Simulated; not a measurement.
**BSiC (doublet): PBE, BLYP, r2SCAN, B97M-V, PBE0, B3LYP, wB97M-V over vertical spin and charge gaps, def2-QZVPP**

Aim: run BSiC (doublet) with these functionals over vertical spin and charge gaps, and hold them against the top wave-function level at the same points.

Program: an electronic-structure code, Gaussian basis. Level of theory: def2-QZVPP, all electrons in the functionals. These are calculated values, not measurements.

Plan: PBE, BLYP, r2SCAN, B97M-V, PBE0, B3LYP, wB97M-V, at charge 0, doublet; charge 0, quartet; charge 1, singlet; charge 1, triplet.

2 further runs of the same task are left out: 2 set aside as unsound or not needed.

## 1. What is computed

The geometry is a PBE0/def2-TZVP stationary point (not a proven minimum).

3 atoms, charge 0, spin multiplicity 2.

Atoms are counted from 1 here; the program's logs count them from 0.

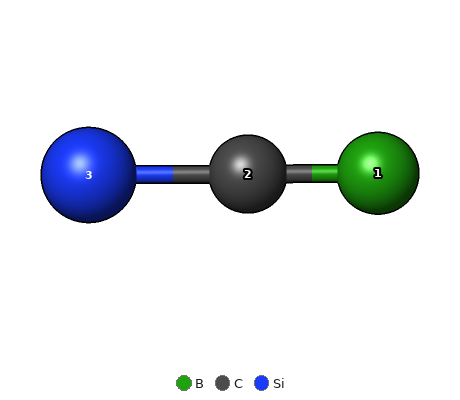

The structure; boron green, carbon dark grey, silicon blue; atoms are numbered from 1 in the order of the file.

No dispersion term is added; B97M-V, wB97M-V hold VV10 nonlocal correlation. B3LYP takes the VWN-RPA correlation.

The geometry shown and the zero of energy belong to the point charge 0, doublet. The yardstick, UCCSD(T), and other wave-function levels (R restricted, U unrestricted, valence and pair active spaces) come from earlier runs.

## 2. PBE, charge 0, doublet

File in.yaml:

```yaml
crystal:
  periodic: [false, false, false]
  atoms:
    - {symbol: B, position_ang: [0.000000, 0.000000, -1.472133]}
    - {symbol: C, position_ang: [0.000000, 0.000000, -0.102133]}
    - {symbol: Si, position_ang: [0.000000, 0.000000, 1.574267]}
basis:
  gaussian: {orbitals: "def2-QZVPP.json"}
magnetization: {spin_polarized: true, initial_magnetization: 1}
hamiltonian: {xc: {name: PBE}}
output: {orbitals: {seedname: orbitals}}
```

On the command line:

```bash
$ dft run in.yaml --threads 2 --pin off --events-out ev --progress --plain --max-ram 24576MiB --backend cuda --devices 0, --max-vram 18GiB
```

What it wrote:

```text
Functional definition: PBE
  name "PBE"
  cite "Perdew, Burke & Ernzerhof, Phys. Rev. Lett. 77, 3865 (1996) doi:10.1103/PhysRevLett.77.3865"
  parent pbe
  parameter kappa = 0.804
  parameter beta = 0.06672455060314922
  exchange = pbe_x(kappa = kappa, mu = beta*pi^2/3)
  correlation = pbe_c(beta = beta)
713 factors; their error is unknown
mean field evaluation 1: about -9561.8164 eV, gradient 6.1e1 eV
mean field evaluation 2: about -9454.8525 eV, gradient 1.1e2 eV
mean field evaluation 4: about -9557.0981 eV, gradient 4.4e1 eV
mean field evaluation 8: about -9580.2412 eV, gradient 1.4e-1 eV
mean field -9580.24142607 eV, -352.0673786873 hartree, gradient 1.7e-5 eV, S^2 0.776078; 0 other end points of the search recorded, 0 dependent functions left out
reference -9580.24146268 eV, -352.0673800325 hartree; 13, 12 occupied and 171, 172 virtual orbitals, 713 factors
Total energy: -9580.24146268 eV, -352.0673800325 hartree
```

Wall time 5.5 s (1 × H100 (card shared with other runs) with 2 threads of AMD EPYC 7R13, shared host); peak host memory 0.78 GiB.

From the report: ⟨S²⟩ of the determinant 0.776 (pure doublet: 0.75).

## 3. PBE, charge 0, quartet

in.yaml: that of step 2 with these lines changed.

```diff
@@ -8,3 +8,3 @@
   gaussian: {orbitals: "def2-QZVPP.json"}
-magnetization: {spin_polarized: true, initial_magnetization: 1}
+magnetization: {spin_polarized: true, initial_magnetization: 3}
 hamiltonian: {xc: {name: PBE}}
```

Same command.

What it wrote, shortened:

```text
Functional definition: PBE
  name "PBE"
  cite "Perdew, Burke & Ernzerhof, Phys. Rev. Lett. 77, 3865 (1996) doi:10.1103/PhysRevLett.77.3865"
  parent pbe
[...]
713 factors; their error is unknown
[...]
mean field -9577.66583593 eV, -351.9727274954 hartree, gradient 7.6e-6 eV, S^2 3.763478; 13 other end points of the search recorded, 0 dependent functions left out
reference -9577.66587553 eV, -351.9727289505 hartree; 14, 11 occupied and 170, 173 virtual orbitals, 713 factors
Total energy: -9577.66587553 eV, -351.9727289505 hartree
```

It took 12 s on 1 × H100 (card shared with other runs) with 2 threads of AMD EPYC 7R13, shared host; peak host memory 0.81 GiB.

From the report: ⟨S²⟩ of the determinant 3.763 (pure quartet: 3.75).

From charge 0, doublet: +248.5 kJ/mol.

## 4. PBE, charge 1, singlet

in.yaml: that of step 3 with these lines changed.

```diff
@@ -8,3 +8,4 @@
   gaussian: {orbitals: "def2-QZVPP.json"}
-magnetization: {spin_polarized: true, initial_magnetization: 3}
+total_charge: 1
+magnetization: {spin_polarized: true, initial_magnetization: 0}
 hamiltonian: {xc: {name: PBE}}
```

Same command.

What it wrote, shortened:

```text
Functional definition: PBE
  name "PBE"
  cite "Perdew, Burke & Ernzerhof, Phys. Rev. Lett. 77, 3865 (1996) doi:10.1103/PhysRevLett.77.3865"
  parent pbe
[...]
713 factors; their error is unknown
[...]
mean field -9570.51239840 eV, -351.7098435148 hartree, gradient 1.3e-5 eV, S^2 0.671495; 22 other end points of the search recorded, 0 dependent functions left out
reference -9570.51243963 eV, -351.7098450300 hartree; 12, 12 occupied and 172, 172 virtual orbitals, 713 factors
Total energy: -9570.51243963 eV, -351.7098450300 hartree
```

Wall time 12 s (1 × H100 (card shared with other runs) with 2 threads of AMD EPYC 7R13, shared host); peak host memory 0.84 GiB.

From the report: ⟨S²⟩ of the determinant 0.671 (pure singlet: 0.00). The determinant is far from a pure spin state, so its energy mixes those of several spin states (harmless only where they are near-degenerate, as at dissociation).

From charge 0, doublet: +938.7 kJ/mol.

## 5. PBE, charge 1, triplet

in.yaml: that of step 4 with these lines changed.

```diff
@@ -9,3 +9,3 @@
 total_charge: 1
-magnetization: {spin_polarized: true, initial_magnetization: 0}
+magnetization: {spin_polarized: true, initial_magnetization: 2}
 hamiltonian: {xc: {name: PBE}}
```

The command is unchanged.

What it wrote, shortened:

```text
Functional definition: PBE
  name "PBE"
  cite "Perdew, Burke & Ernzerhof, Phys. Rev. Lett. 77, 3865 (1996) doi:10.1103/PhysRevLett.77.3865"
  parent pbe
[...]
713 factors; their error is unknown
[...]
mean field -9570.52850486 eV, -351.7104354163 hartree, gradient 8.0e-6 eV, S^2 2.010692; 7 other end points of the search recorded, 0 dependent functions left out
reference -9570.52854666 eV, -351.7104369524 hartree; 13, 11 occupied and 171, 173 virtual orbitals, 713 factors
Total energy: -9570.52854666 eV, -351.7104369524 hartree
```

It took 9 s on 1 × H100 (card shared with other runs) with 2 threads of AMD EPYC 7R13, shared host; peak host memory 0.79 GiB.

From the report: ⟨S²⟩ of the determinant 2.011 (pure triplet: 2.00).

From charge 0, doublet: +937.2 kJ/mol.

## 6. BLYP, charge 0, doublet

in.yaml: that of step 5 with these lines changed.

```diff
@@ -8,5 +8,3 @@
   gaussian: {orbitals: "def2-QZVPP.json"}
-total_charge: 1
-magnetization: {spin_polarized: true, initial_magnetization: 2}
-hamiltonian: {xc: {name: PBE}}
-output: {orbitals: {seedname: orbitals}}
+magnetization: {spin_polarized: true, initial_magnetization: 1}
+hamiltonian: {xc: {name: BLYP}}
```

The command is unchanged.

What it wrote, shortened:

```text
Functional definition: BLYP
  name "BLYP"
  cite "Becke, Phys. Rev. A 38, 3098 (1988) doi:10.1103/PhysRevA.38.3098"
  cite "Lee, Yang & Parr, Phys. Rev. B 37, 785 (1988) doi:10.1103/PhysRevB.37.785"
[...]
713 factors; their error is unknown
[...]
mean field -9586.45779303 eV, -352.2958259594 hartree, gradient 1.2e-5 eV, S^2 0.763886; 0 other end points of the search recorded, 0 dependent functions left out
reference -9586.45805432 eV, -352.2958355617 hartree; 13, 12 occupied and 171, 172 virtual orbitals, 713 factors
Total energy: -9586.45805432 eV, -352.2958355617 hartree
```

Run time: 7 s. Hardware: 1 × H100 (card shared with other runs) with 2 threads of AMD EPYC 7R13, shared host; peak host memory 0.77 GiB.

From the report: ⟨S²⟩ of the determinant 0.764 (pure doublet: 0.75).

## 7. BLYP, charge 0, quartet

in.yaml: that of step 6 with these lines changed.

```diff
@@ -8,3 +8,3 @@
   gaussian: {orbitals: "def2-QZVPP.json"}
-magnetization: {spin_polarized: true, initial_magnetization: 1}
+magnetization: {spin_polarized: true, initial_magnetization: 3}
 hamiltonian: {xc: {name: BLYP}}
```

Launched as before.

What it wrote, shortened:

```text
Functional definition: BLYP
  name "BLYP"
  cite "Becke, Phys. Rev. A 38, 3098 (1988) doi:10.1103/PhysRevA.38.3098"
  cite "Lee, Yang & Parr, Phys. Rev. B 37, 785 (1988) doi:10.1103/PhysRevB.37.785"
[...]
713 factors; their error is unknown
[...]
mean field -9583.77500782 eV, -352.1972354215 hartree, gradient 9.9e-6 eV, S^2 3.758440; 12 other end points of the search recorded, 0 dependent functions left out
reference -9583.77527356 eV, -352.1972451873 hartree; 14, 11 occupied and 170, 173 virtual orbitals, 713 factors
Total energy: -9583.77527356 eV, -352.1972451873 hartree
```

Wall time 12 s (1 × H100 (card shared with other runs) with 2 threads of AMD EPYC 7R13, shared host); peak host memory 0.81 GiB.

From the report: ⟨S²⟩ of the determinant 3.758 (pure quartet: 3.75).

From charge 0, doublet: +258.8 kJ/mol.

## 8. BLYP, charge 1, singlet

in.yaml: that of step 7 with these lines changed.

```diff
@@ -8,3 +8,4 @@
   gaussian: {orbitals: "def2-QZVPP.json"}
-magnetization: {spin_polarized: true, initial_magnetization: 3}
+total_charge: 1
+magnetization: {spin_polarized: true, initial_magnetization: 0}
 hamiltonian: {xc: {name: BLYP}}
```

Launched as before.

What it wrote, shortened:

```text
Functional definition: BLYP
  name "BLYP"
  cite "Becke, Phys. Rev. A 38, 3098 (1988) doi:10.1103/PhysRevA.38.3098"
  cite "Lee, Yang & Parr, Phys. Rev. B 37, 785 (1988) doi:10.1103/PhysRevB.37.785"
[...]
713 factors; their error is unknown
[...]
mean field -9576.90761474 eV, -351.9448633807 hartree, gradient 2.9e-6 eV, S^2 0.716466; 24 other end points of the search recorded, 0 dependent functions left out
reference -9576.90790287 eV, -351.9448739691 hartree; 12, 12 occupied and 172, 172 virtual orbitals, 713 factors
Total energy: -9576.90790287 eV, -351.9448739691 hartree
```

Run time: 24 s. Hardware: 1 × H100 (card shared with other runs) with 2 threads of AMD EPYC 7R13, shared host; peak host memory 0.8 GiB.

From the report: ⟨S²⟩ of the determinant 0.716 (pure singlet: 0.00). The determinant is far from a pure spin state, so its energy mixes those of several spin states (harmless only where they are near-degenerate, as at dissociation).

From charge 0, doublet: +921.4 kJ/mol.

## 9. BLYP, charge 1, triplet

in.yaml: that of step 8 with these lines changed.

```diff
@@ -9,3 +9,3 @@
 total_charge: 1
-magnetization: {spin_polarized: true, initial_magnetization: 0}
+magnetization: {spin_polarized: true, initial_magnetization: 2}
 hamiltonian: {xc: {name: BLYP}}
```

Launched as before.

What it wrote, shortened:

```text
Functional definition: BLYP
  name "BLYP"
  cite "Becke, Phys. Rev. A 38, 3098 (1988) doi:10.1103/PhysRevA.38.3098"
  cite "Lee, Yang & Parr, Phys. Rev. B 37, 785 (1988) doi:10.1103/PhysRevB.37.785"
[...]
713 factors; their error is unknown
[...]
mean field -9576.92435412 eV, -351.9454785416 hartree, gradient 8.6e-6 eV, S^2 2.006456; 7 other end points of the search recorded, 0 dependent functions left out
reference -9576.92464242 eV, -351.9454891363 hartree; 13, 11 occupied and 171, 173 virtual orbitals, 713 factors
Total energy: -9576.92464242 eV, -351.9454891363 hartree
```

Wall time 9.5 s (1 × H100 (card shared with other runs) with 2 threads of AMD EPYC 7R13, shared host); peak host memory 0.78 GiB.

From the report: ⟨S²⟩ of the determinant 2.006 (pure triplet: 2.00).

From charge 0, doublet: +919.8 kJ/mol.

## 10. r2SCAN, charge 0, doublet

in.yaml: that of step 9 with these lines changed.

```diff
@@ -8,4 +8,3 @@
   gaussian: {orbitals: "def2-QZVPP.json"}
-total_charge: 1
-magnetization: {spin_polarized: true, initial_magnetization: 2}
-hamiltonian: {xc: {name: BLYP}}
+magnetization: {spin_polarized: true, initial_magnetization: 1}
+hamiltonian: {xc: {name: r2SCAN}}
```

Launched as before.

What it wrote, shortened:

```text
Functional definition: r2SCAN
  name "r2SCAN"
  cite "Furness, Kaplan, Ning, Perdew & Sun, J. Phys. Chem. Lett. 11, 8208 (2020) doi:10.1021/acs.jpclett.0c02405"
  cite "Furness, Kaplan, Ning, Perdew & Sun, J. Phys. Chem. Lett. 11, 9248 (2020) doi:10.1021/acs.jpclett.0c03077"
  parent r2scan
[...]
713 factors; their error is unknown
[...]
mean field -9584.78443093 eV, -352.2343310364 hartree, gradient 4.3e-5 eV, S^2 0.799656; 2 other end points of the search recorded, 0 dependent functions left out
reference -9584.78444779 eV, -352.2343316561 hartree; 13, 12 occupied and 171, 172 virtual orbitals, 713 factors
Total energy: -9584.78444779 eV, -352.2343316561 hartree
```

Run time: 7.5 s. Hardware: 1 × H100 (card shared with other runs) with 2 threads of AMD EPYC 7R13, shared host; peak host memory 0.81 GiB.

From the report: ⟨S²⟩ of the determinant 0.800 (pure doublet: 0.75).

## 11. r2SCAN, charge 0, quartet

in.yaml: that of step 10 with these lines changed.

```diff
@@ -8,3 +8,3 @@
   gaussian: {orbitals: "def2-QZVPP.json"}
-magnetization: {spin_polarized: true, initial_magnetization: 1}
+magnetization: {spin_polarized: true, initial_magnetization: 3}
 hamiltonian: {xc: {name: r2SCAN}}
```

The command is unchanged.

What it wrote, shortened:

```text
Functional definition: r2SCAN
  name "r2SCAN"
  cite "Furness, Kaplan, Ning, Perdew & Sun, J. Phys. Chem. Lett. 11, 8208 (2020) doi:10.1021/acs.jpclett.0c02405"
  cite "Furness, Kaplan, Ning, Perdew & Sun, J. Phys. Chem. Lett. 11, 9248 (2020) doi:10.1021/acs.jpclett.0c03077"
  parent r2scan
[...]
713 factors; their error is unknown
[...]
mean field -9582.44737383 eV, -352.1484457722 hartree, gradient 5.8e-6 eV, S^2 3.774677; 10 other end points of the search recorded, 0 dependent functions left out
reference -9582.44739160 eV, -352.1484464252 hartree; 14, 11 occupied and 170, 173 virtual orbitals, 713 factors
Total energy: -9582.44739160 eV, -352.1484464252 hartree
```

Wall time 12 s (1 × H100 (card shared with other runs) with 2 threads of AMD EPYC 7R13, shared host); peak host memory 0.83 GiB.

From the report: ⟨S²⟩ of the determinant 3.775 (pure quartet: 3.75).

From charge 0, doublet: +225.5 kJ/mol.

## 12. r2SCAN, charge 1, singlet

in.yaml: that of step 11 with these lines changed.

```diff
@@ -8,3 +8,4 @@
   gaussian: {orbitals: "def2-QZVPP.json"}
-magnetization: {spin_polarized: true, initial_magnetization: 3}
+total_charge: 1
+magnetization: {spin_polarized: true, initial_magnetization: 0}
 hamiltonian: {xc: {name: r2SCAN}}
```

The command is unchanged.

What it wrote, shortened:

```text
Functional definition: r2SCAN
  name "r2SCAN"
  cite "Furness, Kaplan, Ning, Perdew & Sun, J. Phys. Chem. Lett. 11, 8208 (2020) doi:10.1021/acs.jpclett.0c02405"
  cite "Furness, Kaplan, Ning, Perdew & Sun, J. Phys. Chem. Lett. 11, 9248 (2020) doi:10.1021/acs.jpclett.0c03077"
  parent r2scan
[...]
713 factors; their error is unknown
[...]
mean field -9575.04508181 eV, -351.8764165579 hartree, gradient 2.6e-6 eV, S^2 1.011615; 23 other end points of the search recorded, 0 dependent functions left out
reference -9575.04509750 eV, -351.8764171344 hartree; 12, 12 occupied and 172, 172 virtual orbitals, 713 factors
Total energy: -9575.04509750 eV, -351.8764171344 hartree
```

Wall time 14 s (1 × H100 (card shared with other runs) with 2 threads of AMD EPYC 7R13, shared host); peak host memory 0.85 GiB.

From the report: ⟨S²⟩ of the determinant 1.012 (pure singlet: 0.00). The determinant is far from a pure spin state, so its energy mixes those of several spin states (harmless only where they are near-degenerate, as at dissociation).

From charge 0, doublet: +939.7 kJ/mol.

## 13. r2SCAN, charge 1, triplet

in.yaml: that of step 12 with these lines changed.

```diff
@@ -9,3 +9,3 @@
 total_charge: 1
-magnetization: {spin_polarized: true, initial_magnetization: 0}
+magnetization: {spin_polarized: true, initial_magnetization: 2}
 hamiltonian: {xc: {name: r2SCAN}}
```

The command is unchanged.

What it wrote, shortened:

```text
Functional definition: r2SCAN
  name "r2SCAN"
  cite "Furness, Kaplan, Ning, Perdew & Sun, J. Phys. Chem. Lett. 11, 8208 (2020) doi:10.1021/acs.jpclett.0c02405"
  cite "Furness, Kaplan, Ning, Perdew & Sun, J. Phys. Chem. Lett. 11, 9248 (2020) doi:10.1021/acs.jpclett.0c03077"
  parent r2scan
[...]
713 factors; their error is unknown
[...]
mean field -9575.19256147 eV, -351.8818363354 hartree, gradient 4.5e-6 eV, S^2 2.018674; 7 other end points of the search recorded, 0 dependent functions left out
reference -9575.19257717 eV, -351.8818369123 hartree; 13, 11 occupied and 171, 173 virtual orbitals, 713 factors
Total energy: -9575.19257717 eV, -351.8818369123 hartree
```

Run time: 8.5 s. Hardware: 1 × H100 (card shared with other runs) with 2 threads of AMD EPYC 7R13, shared host; peak host memory 0.83 GiB.

From the report: ⟨S²⟩ of the determinant 2.019 (pure triplet: 2.00).

From charge 0, doublet: +925.5 kJ/mol.

## 14. B97M-V, charge 0, doublet

in.yaml: that of step 13 with these lines changed.

```diff
@@ -8,4 +8,3 @@
   gaussian: {orbitals: "def2-QZVPP.json"}
-total_charge: 1
-magnetization: {spin_polarized: true, initial_magnetization: 2}
-hamiltonian: {xc: {name: r2SCAN}}
+magnetization: {spin_polarized: true, initial_magnetization: 1}
+hamiltonian: {xc: {name: B97M-V}}
```

Same command.

What it wrote, shortened:

```text
Functional definition: B97M-V
  name "B97M-V"
  cite "Mardirossian & Head-Gordon, J. Chem. Phys. 142, 074111 (2015) doi:10.1063/1.4907719"
  cite "Becke, J. Chem. Phys. 107, 8554 (1997) doi:10.1063/1.475007"
  cite "Vydrov & Van Voorhis, J. Chem. Phys. 133, 244103 (2010) doi:10.1063/1.3521275"
  # Of w^i u^j: cxij and so on, Table III.
[...]
  gx(w, u) = cx00 + cx01*u + cx02*u^2 + (cx10 + cx11*u)*w
[...]
  gos(w, u) = cos00 + cos01*u + cos03*u^3 + cos10*w + cos32*w^3*u^2
[...]
      + integral(e_c_pw_mod_opposite_spin*gos(b97_w_opposite, b97_u_opposite)) + vv10(b, c)
713 factors; their error is unknown
[...]
mean field -9584.93104815 eV, -352.2397191198 hartree, gradient 3.8e-6 eV, S^2 0.797693; 0 other end points of the search recorded, 0 dependent functions left out
reference -9584.93110232 eV, -352.2397211105 hartree; 13, 12 occupied and 171, 172 virtual orbitals, 713 factors
Total energy: -9584.93110232 eV, -352.2397211105 hartree
```

Wall time 8 s (1 × H100 (card shared with other runs) with 2 threads of AMD EPYC 7R13, shared host); peak host memory 0.85 GiB.

From the report: ⟨S²⟩ of the determinant 0.798 (pure doublet: 0.75).

## 15. B97M-V, charge 0, quartet

in.yaml: that of step 14 with these lines changed.

```diff
@@ -8,3 +8,3 @@
   gaussian: {orbitals: "def2-QZVPP.json"}
-magnetization: {spin_polarized: true, initial_magnetization: 1}
+magnetization: {spin_polarized: true, initial_magnetization: 3}
 hamiltonian: {xc: {name: B97M-V}}
```

Same command.

What it wrote, shortened:

```text
Functional definition: B97M-V
  name "B97M-V"
  cite "Mardirossian & Head-Gordon, J. Chem. Phys. 142, 074111 (2015) doi:10.1063/1.4907719"
  cite "Becke, J. Chem. Phys. 107, 8554 (1997) doi:10.1063/1.475007"
  cite "Vydrov & Van Voorhis, J. Chem. Phys. 133, 244103 (2010) doi:10.1063/1.3521275"
  # Of w^i u^j: cxij and so on, Table III.
[...]
  gx(w, u) = cx00 + cx01*u + cx02*u^2 + (cx10 + cx11*u)*w
[...]
  gos(w, u) = cos00 + cos01*u + cos03*u^3 + cos10*w + cos32*w^3*u^2
[...]
      + integral(e_c_pw_mod_opposite_spin*gos(b97_w_opposite, b97_u_opposite)) + vv10(b, c)
713 factors; their error is unknown
[...]
mean field -9582.48375541 eV, -352.1497827705 hartree, gradient 2.5e-5 eV, S^2 3.766247; 11 other end points of the search recorded, 0 dependent functions left out
reference -9582.48381228 eV, -352.1497848607 hartree; 14, 11 occupied and 170, 173 virtual orbitals, 713 factors
Total energy: -9582.48381228 eV, -352.1497848607 hartree
```

Run time: 14 s. Hardware: 1 × H100 (card shared with other runs) with 2 threads of AMD EPYC 7R13, shared host; peak host memory 0.88 GiB.

From the report: ⟨S²⟩ of the determinant 3.766 (pure quartet: 3.75).

From charge 0, doublet: +236.1 kJ/mol.

## 16. B97M-V, charge 1, singlet

in.yaml: that of step 15 with these lines changed.

```diff
@@ -8,3 +8,4 @@
   gaussian: {orbitals: "def2-QZVPP.json"}
-magnetization: {spin_polarized: true, initial_magnetization: 3}
+total_charge: 1
+magnetization: {spin_polarized: true, initial_magnetization: 0}
 hamiltonian: {xc: {name: B97M-V}}
```

The command is unchanged.

What it wrote, shortened:

```text
Functional definition: B97M-V
  name "B97M-V"
  cite "Mardirossian & Head-Gordon, J. Chem. Phys. 142, 074111 (2015) doi:10.1063/1.4907719"
  cite "Becke, J. Chem. Phys. 107, 8554 (1997) doi:10.1063/1.475007"
  cite "Vydrov & Van Voorhis, J. Chem. Phys. 133, 244103 (2010) doi:10.1063/1.3521275"
  # Of w^i u^j: cxij and so on, Table III.
[...]
  gx(w, u) = cx00 + cx01*u + cx02*u^2 + (cx10 + cx11*u)*w
[...]
  gos(w, u) = cos00 + cos01*u + cos03*u^3 + cos10*w + cos32*w^3*u^2
[...]
      + integral(e_c_pw_mod_opposite_spin*gos(b97_w_opposite, b97_u_opposite)) + vv10(b, c)
713 factors; their error is unknown
[...]
mean field -9575.24969038 eV, -351.8839357841 hartree, gradient 9.5e-6 eV, S^2 0.948583; 22 other end points of the search recorded, 0 dependent functions left out
reference -9575.24974954 eV, -351.8839379581 hartree; 12, 12 occupied and 172, 172 virtual orbitals, 713 factors
Total energy: -9575.24974954 eV, -351.8839379581 hartree
```

It took 16 s on 1 × H100 (card shared with other runs) with 2 threads of AMD EPYC 7R13, shared host; peak host memory 0.9 GiB.

From the report: ⟨S²⟩ of the determinant 0.949 (pure singlet: 0.00). The determinant is far from a pure spin state, so its energy mixes those of several spin states (harmless only where they are near-degenerate, as at dissociation).

From charge 0, doublet: +934.1 kJ/mol.

[end of part 1 of 2]
